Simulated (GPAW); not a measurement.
AlAs (F-43m): refractive index against wavelength

The refractive index of AlAs (F-43m) below the direct gap (1.87 eV on the mesh) is read from one computed spectrum, n = √(Re ε).

Cell: a, b, c = 4.003, 4.003, 4.003 Å (primitive vectors), 2 atoms.

Method: GPAW 26.7.0, LDA, RPA, k-mesh 12×12×12, local fields up to 80 eV, Lorentzian half width 0.1 eV.

Launch of the response step: `OMP_NUM_THREADS=1 python df.py`. The run took 55 s, its band step included, on 1 thread of Arm Neoverse V2, on a shared host.

```
wavelength (nm)  photon energy E (eV)       n
           3000                 0.413  3.0066
           2000                 0.620  3.0241
           1550                 0.800       ?
           1310                 0.946  3.0684
           1064                 1.165  3.1122
```

In the single-oscillator model n² − 1 = E₀E_d/(E₀² − E²), so 1/(n² − 1) = E₀/E_d − E²/(E₀E_d) is linear in E².

Working, on the rows shown:

| x = E² (eV²) | y = 1/(n² − 1) |
| --- | --- |
| 0.170801 | 0.124384 |
| 0.384302 | 0.122772 |
| 0.895757 | 0.118834 |
| 1.35784 | 0.115131 |

Means: x̄ = 0.70218, ȳ = 0.12028. Σ(x − x̄)(y − ȳ) = -0.006629, Σ(x − x̄)² = 0.8508. Slope = -0.006629 / 0.8508 = -0.007792; intercept = ȳ − slope · x̄ = 0.12575. Turned back into n, the line misses the rows shown by at most 0.00072.

Question: What does the fit predict for the withheld row, and how well does it do?

Answer: At x = 0.63984 the line gives y = 0.12077, that is 3.0464. The run gave 3.0458, so the interpolation is off by 0.00059, 0.6 % of the range in the table.

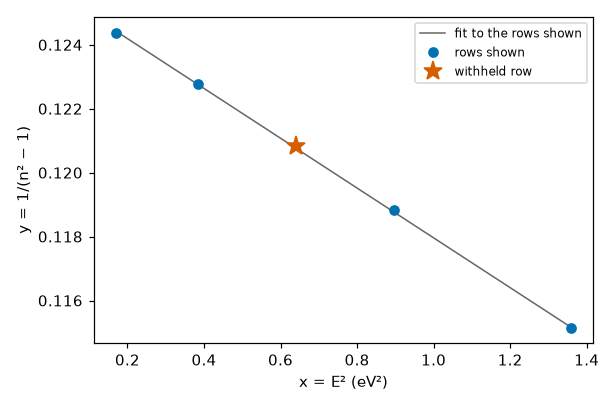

Refitted with all rows, the slope is -0.007795 and the intercept 0.12576. These give E₀ = √(intercept/−slope) = 4.02 eV and E_d = E₀/intercept = 31.9 eV; E₀ is 2.1 times the direct gap. The electronic limit at long wavelengths, without lattice vibrations, is n = √(1 + 1/intercept) = 2.992. Excitons are left out; LDA gaps are as a rule too small. The values come from a sum over the points of one k-mesh and carry its error, which grows as the direct gap shrinks. Spin-orbit coupling is left out.

[Logs are printed without paths, hosts, clocks, repeated set-up lines and the standing remarks that a program may print on its own settings, such as how far it seeks lower states.]
